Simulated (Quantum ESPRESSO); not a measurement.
# Band structure of WC

Qusongite (WC), hexagonal, space group P6̄m2 (No. 187), a = 2.907 Å and c = 2.837 Å. These bands were calculated in Quantum ESPRESSO with the PBEsol functional (a plane-wave cutoff of 544 eV and 18 × 18 × 14 k-points). Dots are the computed points. Zero is the Fermi level.

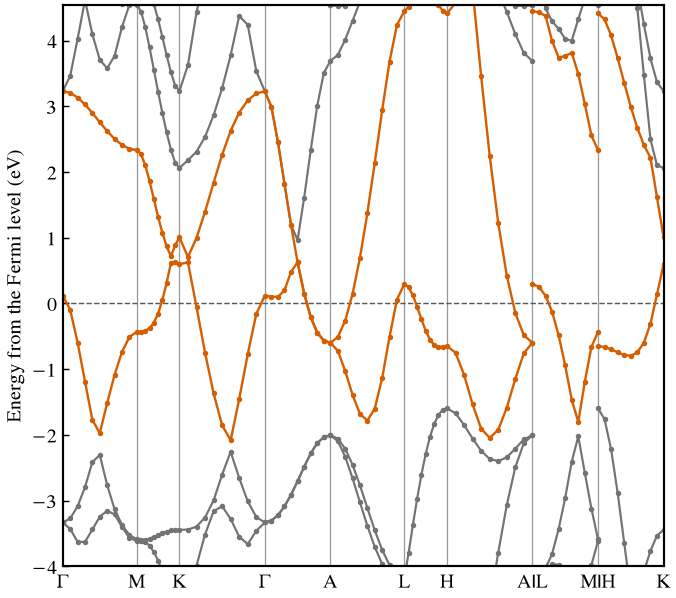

Two bands cross the Fermi level on these lines, so there is no gap. The lowest of them runs from −2.08 eV between Γ and K (about 40 % of the way from Γ) to 0.63 eV between K and M (about 10 % of the way from K). Another, higher up, runs from −0.60 eV at A to 4.99 eV between L and H (about 40 % of the way from L). The run leaves out spin–orbit coupling, which for W splits and shifts bands noticeably.

Measured cost of this study's runs, whether or not they are used above (Quantum ESPRESSO's pw.x, PBEsol, WC, 2 atoms, cutoff 544.2 eV), all on 4 MPI ranks of Intel Xeon at 2.60GHz (Ice Lake), shared host:

| run | k-mesh | wall time |
| --- | --- | --- |
| SCF | 18×18×14 | 9.2 s |
| bands at fixed density | – | 3.4 s |

Each time is that of one step. Some steps read the files of earlier runs, which need not all be listed here.

[This study's Quantum ESPRESSO runs used version 7.5.]
